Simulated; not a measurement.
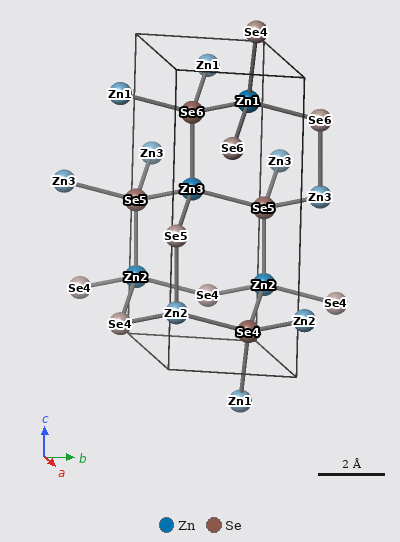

Figure 1. The input geometry of run A (ball-and-stick view of the cell of the calculation, set on other vectors, seen slightly off an axis; neighbours outside the cell are drawn fainter; atoms are numbered from 1 in the order of the input).

**What a change does: single-point calculation on ZnSe**

System: ZnSe (P1, 6 atoms in the cell).
Method of run A: DFT LDA, scalar-relativistic, plane waves, PAW, no spin polarisation.

The structure derives from an entry of the Crystallography Open Database. Text and figures count atoms from 1; the logs count them from 0 in places.

**The input, run A**
```yaml
crystal:
  lattice:
    - [2.8338, -2.8338, 0.0]
    - [2.8338, 0.0, -2.8338]
    - [6.23436, 5.10084, 5.6676]
  atoms:
    - { symbol: Zn, position: [0.64166, 0.6666666667, 0.1250333333] }
    - { symbol: Zn, position: [-0.15834, 0.0, 0.7917] }
    - { symbol: Zn, position: [0.24166, 0.3333333333, 0.4583666667] }
    - { symbol: Se, position: [0.49166, 0.6666666667, 0.8750333333] }
    - { symbol: Se, position: [0.89166, 1.0, 0.5417] }
    - { symbol: Se, position: [0.29166, 0.3333333333, 0.2083666667] }
basis:
  ecutwfc: 420
kpoints:
  mp_grid: { grid: [8, 8, 3] }
hamiltonian:
  xc: lda
scf:
  occupations: { method: gaussian, width: 0.05 }
output:
  forces: true
  stress: true
  eigenvalues: true
```

Command:
```bash
dft run input.yaml --threads 2 --pin off --max-ram 5120MiB --backend cpu --events-out ev --progress --plain --runs-dir out
```

Hardware: 2 threads of Arm Neoverse V2, 24 GiB of memory available, shared host.

**Output, shortened to warnings, some set-up lines, iterations and results (run A)**
```
Basis set: ecut = 420 eV, 2685 PW (Γ)
Symmetry: 1 space group operations
k-points: 98 of 192 (time reversal used)
Initial density: superposition of atomic densities (neutral atoms: chi_scale 0, normalization atom), corrected by the library's trained network
[...]
SCF iter   1: F=—  HF=-25892.281305 eV  |F-HF|=—  |Δ(HF+E_count)|=         —  Δρ=5.34e-3  dr2=2.38e-2  ethr=1.77e-3  ⟨swp⟩=6.5  Hψ=20046  notcnv=0  defer=27
SCF iter   2: F=—  HF=-25892.275123 eV  |F-HF|=—  |Δ(HF+E_count)|=   6.18e-3  Δρ=2.50e-3  dr2=7.38e-3  ethr=2.83e-5  ⟨swp⟩=2.0  Hψ=7852  notcnv=0  defer=171
SCF iter   3: F=—  HF=-25892.274137 eV  |F-HF|=—  |Δ(HF+E_count)|=   9.86e-4  Δρ=1.75e-3  dr2=2.06e-3  ethr=8.78e-6  ⟨swp⟩=2.0  Hψ=6972  notcnv=0  defer=82
SCF iter   4: F=—  HF=-25892.273329 eV  |F-HF|=—  |Δ(HF+E_count)|=   8.08e-4  Δρ=3.08e-4  dr2=1.15e-4  ethr=2.45e-6  ⟨swp⟩=2.0  Hψ=6492  notcnv=0  defer=82
SCF iter   5: F=—  HF=-25892.273341 eV  |F-HF|=—  |Δ(HF+E_count)|=   1.19e-5  Δρ=1.02e-4  dr2=1.75e-5  ethr=1.37e-7  ⟨swp⟩=2.0  Hψ=8243  notcnv=0  defer=82
SCF iter   6: F=—  HF=-25892.273349 eV  |F-HF|=—  |Δ(HF+E_count)|=   7.68e-6  Δρ=3.32e-5  dr2=1.77e-6  ethr=2.09e-8  ⟨swp⟩=2.0  Hψ=8243  notcnv=0  defer=82
SCF iter   7: F=—  HF=-25892.273348 eV  |F-HF|=—  |Δ(HF+E_count)|=   4.25e-7  Δρ=1.76e-5  dr2=3.57e-7  ethr=2.11e-9  ⟨swp⟩=2.0  Hψ=8243  notcnv=0  defer=82
SCF iter   8: F=—  HF=-25892.273348 eV  |F-HF|=—  |Δ(HF+E_count)|=   7.76e-9  Δρ=9.21e-6  dr2=8.52e-8  ethr=1.19e-10  ⟨swp⟩=8.8  Hψ=22336  notcnv=0
SCF iter   9: F=-25892.273348 eV  HF=-25892.273348 eV  |F-HF|=2.08e-9  |Δ(HF+E_count)|=   3.55e-8  Δρ=2.95e-6  dr2=9.02e-9  ethr=1.01e-10  ⟨swp⟩=4.4  Hψ=17722  notcnv=0
SCF 1 converged in 9 iterations: F = -25892.273348 eV  dr2 = 9.02e-9
SCF converged after 9 iterations
Free energy (F): -25892.273348 eV
Harris-Foulkes:  -25892.273348 eV  (|F-HF|=2.08e-9)
Internal energy: -25892.273348 eV  (E = F + TS)
E sigma→0 (E₀):  -25892.273348 eV
Fermi energy:    7.012846 eV
--- Per-component energies (eV) ---
  E_band       = -1181.355486
  E_kinetic    = 751.851574
  E_local      = -13175.485753  (includes V_loc(G=0)·N_el)
  E_nonlocal   = 83.741257
  E_hartree    = 6084.702769
  E_xc         = -716.385709
  E_vxc        = -454.911751  (∫ρ·V_xc dr)
  E_paw        = -10751.024544  (= ΣΔE_a)
  E_vpaw       = -555.959220  (= ΣTr[D̂ρ^β])
  E_aug_tail   = -0.002812  (compensation charges beyond the density's cutoff)
  E_ewald      = -8180.993642
  E_core_change = 11.323511  (= ΣΔE_core)
  E_smearing   = -0.000000  (= −TS)
  E_closure    = -0.000000  (closes the sum)
  Σ components = -25892.273348   (vs F -25892.273348, Δ=0.00e0)
--- Forces (eV/Å), atoms counted from 1 ---
  atom   1  Zn    -0.29989284     0.10770552    -0.12130120
  atom   2  Zn    -0.06768384     0.09377769    -0.05089834
  atom   3  Zn    -0.00036401     0.06391648     0.04784217
  atom   4  Se     0.53292209    -0.25114298     0.14517904
  atom   5  Se    -0.00900364    -0.07061789    -0.03282322
  atom   6  Se    -0.15596376     0.05636719     0.01200663
  max |Σ_I F_I| component: 1.40e-5 eV/Å
--- Stress (GPa, compression-positive) ---
       -5.264156       0.085948      -0.987223
        0.085948      -2.601955       1.003947
       -0.987223       1.003947      -3.230610
  P = ⅓ Tr σ = -3.6989 GPa (-36.989 kbar)
```

For run B the input was changed thus:
```diff
-    - [6.23436, 5.10084, 5.6676]
+    - [6.80112, 4.53408, 5.6676]
-    - { symbol: Zn, position: [0.64166, 0.6666666667, 0.1250333333] }
-    - { symbol: Zn, position: [-0.15834, 0.0, 0.7917] }
-    - { symbol: Zn, position: [0.24166, 0.3333333333, 0.4583666667] }
-    - { symbol: Se, position: [0.49166, 0.6666666667, 0.8750333333] }
-    - { symbol: Se, position: [0.89166, 1.0, 0.5417] }
-    - { symbol: Se, position: [0.29166, 0.3333333333, 0.2083666667] }
+    - { symbol: Zn, position: [0.6166533333, 0.6666666667, 0.1250333333] }
+    - { symbol: Zn, position: [-0.31668, 0.0, 0.7917] }
+    - { symbol: Zn, position: [0.1499866667, 0.3333333333, 0.4583666667] }
+    - { symbol: Se, position: [0.3166533333, 0.6666666667, 0.8750333333] }
+    - { symbol: Se, position: [0.78332, 1.0, 0.5417] }
+    - { symbol: Se, position: [0.2499866667, 0.3333333333, 0.2083666667] }
```

Predict how the results change.

With the same functional and potentials, run B lies 76.3 meV per atom higher. The gap on the mesh goes from 0.77 to 0.47 eV. The pressure goes from −3.70 to −3.88 GPa. The largest force goes from 0.607 to 0.543 eV/Å. The SCF takes 8 iterations against 9. The plane waves at Γ go from 2685 to 2697.

**Output, shortened to warnings, some set-up lines, iterations and results (run B)**
```
Basis set: ecut = 420 eV, 2697 PW (Γ)
Symmetry: 1 space group operations
k-points: 98 of 192 (time reversal used)
Initial density: superposition of atomic densities (neutral atoms: chi_scale 0, normalization atom), corrected by the library's trained network
[...]
SCF iter   1: F=—  HF=-25891.823824 eV  |F-HF|=—  |Δ(HF+E_count)|=         —  Δρ=5.25e-3  dr2=2.55e-2  ethr=1.77e-3  ⟨swp⟩=6.2  Hψ=19853  notcnv=0  defer=36
SCF iter   2: F=—  HF=-25891.817337 eV  |F-HF|=—  |Δ(HF+E_count)|=   6.49e-3  Δρ=2.52e-3  dr2=7.79e-3  ethr=3.04e-5  ⟨swp⟩=2.0  Hψ=7716  notcnv=0  defer=195
SCF iter   3: F=—  HF=-25891.816285 eV  |F-HF|=—  |Δ(HF+E_count)|=   1.05e-3  Δρ=1.73e-3  dr2=2.00e-3  ethr=9.27e-6  ⟨swp⟩=2.0  Hψ=7022  notcnv=0  defer=97
SCF iter   4: F=—  HF=-25891.815422 eV  |F-HF|=—  |Δ(HF+E_count)|=   8.62e-4  Δρ=3.11e-4  dr2=1.17e-4  ethr=2.39e-6  ⟨swp⟩=2.0  Hψ=6778  notcnv=0  defer=97
SCF iter   5: F=—  HF=-25891.815427 eV  |F-HF|=—  |Δ(HF+E_count)|=   4.65e-6  Δρ=1.00e-4  dr2=1.63e-5  ethr=1.40e-7  ⟨swp⟩=2.0  Hψ=5622  notcnv=0  defer=97
SCF iter   6: F=—  HF=-25891.815434 eV  |F-HF|=—  |Δ(HF+E_count)|=   7.44e-6  Δρ=5.23e-5  dr2=2.90e-6  ethr=1.94e-8  ⟨swp⟩=2.0  Hψ=8162  notcnv=0  defer=97
SCF iter   7: F=—  HF=-25891.815434 eV  |F-HF|=—  |Δ(HF+E_count)|=   7.47e-7  Δρ=2.56e-5  dr2=6.97e-7  ethr=3.45e-9  ⟨swp⟩=2.0  Hψ=8276  notcnv=0  defer=97
SCF iter   8: F=-25891.815434 eV  HF=-25891.815434 eV  |F-HF|=2.21e-8  |Δ(HF+E_count)|=   1.01e-7  Δρ=6.25e-6  dr2=7.37e-8  ethr=1.19e-10  ⟨swp⟩=6.9  Hψ=24149  notcnv=0
SCF 1 converged in 8 iterations: F = -25891.815434 eV  dr2 = 7.37e-8
SCF converged after 8 iterations
Free energy (F): -25891.815434 eV
Harris-Foulkes:  -25891.815434 eV  (|F-HF|=2.21e-8)
Internal energy: -25891.815434 eV  (E = F + TS)
E sigma→0 (E₀):  -25891.815434 eV
Fermi energy:    6.948776 eV
--- Per-component energies (eV) ---
  E_band       = -1179.971101
  E_kinetic    = 751.209972
  E_local      = -13122.320500  (includes V_loc(G=0)·N_el)
  E_nonlocal   = 84.214804
  E_hartree    = 6058.966819
  E_xc         = -715.845692
  E_vxc        = -454.214285  (∫ρ·V_xc dr)
  E_paw        = -10751.487418  (= ΣΔE_a)
  E_vpaw       = -556.810551  (= ΣTr[D̂ρ^β])
  E_aug_tail   = -0.002840  (compensation charges beyond the density's cutoff)
  E_ewald      = -8207.874088
  E_core_change = 11.323511  (= ΣΔE_core)
  E_smearing   = -0.000000  (= −TS)
  E_closure    = 0.000000  (closes the sum)
  Σ components = -25891.815434   (vs F -25891.815434, Δ=0.00e0)
--- Forces (eV/Å), atoms counted from 1 ---
  atom   1  Zn    -0.20601690     0.22491048    -0.07952580
  atom   2  Zn    -0.02945793     0.09247190    -0.11642308
  atom   3  Zn     0.06949374     0.12013317     0.15148172
  atom   4  Se     0.48939641    -0.22033271     0.08486074
  atom   5  Se    -0.09788141    -0.14385781    -0.10238424
  atom   6  Se    -0.22551666    -0.07330561     0.06199957
  max |Σ_I F_I| component: 1.94e-5 eV/Å
--- Stress (GPa, compression-positive) ---
       -5.826277       0.745786      -0.268336
        0.745786      -3.397755       1.447339
       -0.268336       1.447339      -2.425405
  P = ⅓ Tr σ = -3.8831 GPa (-38.831 kbar)
```

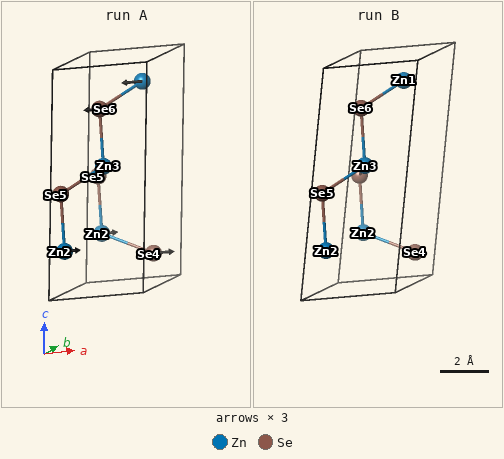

Figure 2. The two input geometries at one scale (ball-and-stick view of the cell of the calculation, set on other vectors, seen slightly off an axis). The black arrows on the first give the shifts of the atoms relative to the cell, with their mean removed, magnified 3 times. The largest moves relative to the cell, 0.30 Å, are those of Zn1 and Se4. By element the largest moves are Se 0.30 Å, Zn 0.30 Å. (The mean shift of all atoms is removed.) The drawn cell changes at constant volume: a = b stay at 4.008 Å, c 9.849 → 9.947 Å (+1.0 %), α 87.7° → 85.4°, β 85.3° → 80.7°. Among the contacts that change: Zn1–Se4 2.582 → 2.931 Å.

**The two runs side by side**

| quantity | run A | run B |
| --- | --- | --- |
| outcome | converged | converged |
| free energy per atom (eV) | −4315.3789 | −4315.3026 |
| gap on the mesh (eV) | 0.77 | 0.47 |
| pressure (GPa) | −3.70 | −3.88 |
| largest force (eV/Å) | 0.607 | 0.543 |
| SCF iterations | 9 | 8 |
| irreducible k-points | 98 | 98 |
| plane waves at Γ | 2685 | 2697 |
| wall time (shared host) | 32 s | 28 s |
